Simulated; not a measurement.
**Single-point calculation of C$_{3}$H$_{9}$B**

The run: single-point calculation of C$_{3}$H$_{9}$B. Method and program: RKS PBE0-D4/def2-TZVPP.

The geometry comes from this level: PBE0-D4/def2-TZVP.

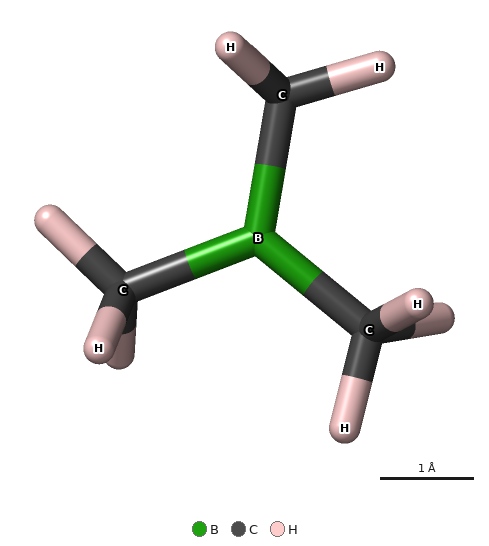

Figure 1. The input geometry (stick view, seen at a tilt).

## Input
```yaml
crystal:
  periodic: [false, false, false]
  atoms:
    - {symbol: B, position_ang: [-0.440447, -1.233895, 0.017556]}
    - {symbol: C, position_ang: [0.721971, -1.832293, 0.884742]}
    - {symbol: C, position_ang: [-0.397806, -1.360270, -1.545643]}
    - {symbol: C, position_ang: [-1.645396, -0.509388, 0.713555]}
    - {symbol: H, position_ang: [1.132505, -1.063350, 1.550480]}
    - {symbol: H, position_ang: [0.311715, -2.594325, 1.560192]}
    - {symbol: H, position_ang: [1.543997, -2.281184, 0.323312]}
    - {symbol: H, position_ang: [0.524672, -0.906386, -1.928986]}
    - {symbol: H, position_ang: [-1.245010, -0.920558, -2.076021]}
    - {symbol: H, position_ang: [-0.324686, -2.418233, -1.827896]}
    - {symbol: H, position_ang: [-1.689651, 0.530472, 0.363994]}
    - {symbol: H, position_ang: [-2.594454, -0.952327, 0.388049]}
    - {symbol: H, position_ang: [-1.621095, -0.500648, 1.805227]}
basis:
  gaussian: {orbitals: def2-TZVPP}
hamiltonian: {xc: pbe0, dispersion: d4}
output: {orbitals: {seedname: orbitals}}
```

Hardware: 4 CPU threads, shared host.

Launch command:
```bash
dft run in.yaml --threads 4 --pin off --events-out ev --progress --plain --max-ram 66560MiB --backend cpu
```

## Output
```
Functional definition: PBE0
  name "PBE0"
  cite "Adamo & Barone, J. Chem. Phys. 110, 6158 (1999) doi:10.1063/1.478522"
  cite "Perdew, Burke & Ernzerhof, Phys. Rev. Lett. 77, 3865 (1996) doi:10.1103/PhysRevLett.77.3865"
  parent pbe
  parameter a = 0.25
  parameter kappa = 0.804
  parameter beta = 0.06672455060314922
  exchange = (1 - a)*pbe_x(kappa = kappa, mu = beta*pi^2/3) + a*exact_x
  correlation = pbe_c(beta = beta)
1240 factors; their error is unknown
mean field evaluation 1: about -3918.3447 eV, gradient 7.5e1 eV
mean field evaluation 2: about -3915.4223 eV, gradient 7.8e1 eV
mean field evaluation 4: about -3931.1311 eV, gradient 2.6e0 eV
mean field evaluation 8: about -3931.1329 eV, gradient 6.6e-2 eV
mean field -3931.13287945 eV, -144.4664687022 hartree, gradient 2.1e-5 eV, S^2 0.000000; 0 other end points of the search recorded, 0 dependent functions left out
reference -3931.13291328 eV, -144.4664699455 hartree; 16, 16 occupied and 234, 234 virtual orbitals, 1240 factors
Total energy: -3931.30109751 eV, -144.4726506019 hartree
```

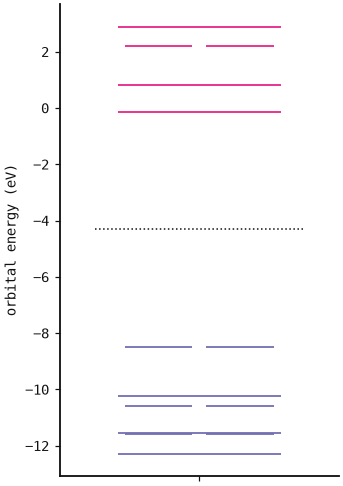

Figure 2. Orbital energies near the frontier; the dotted line parts filled from empty levels, and levels within 0.02 eV of each other stand side by side. Highest filled −8.50 eV, lowest empty −0.14 eV, 8.36 eV apart.

## Key numbers

| quantity | value |
| --- | --- |
| outcome | converged |
| total energy | −3931.3011 eV |
| mean-field energy | −3931.1329 eV |
| dispersion energy | −0.1682 eV |
| SCF solution under orbital rotations | stable |
| HOMO | −8.50 eV |
| LUMO | −0.14 eV |
| wall time | 1.7 s (CPU time 5.6 s) |
| peak memory | 1.2 GiB |

Hardware used: 4 threads of AMD EPYC 7R13. The machine was shared with other jobs. The program was a development build.
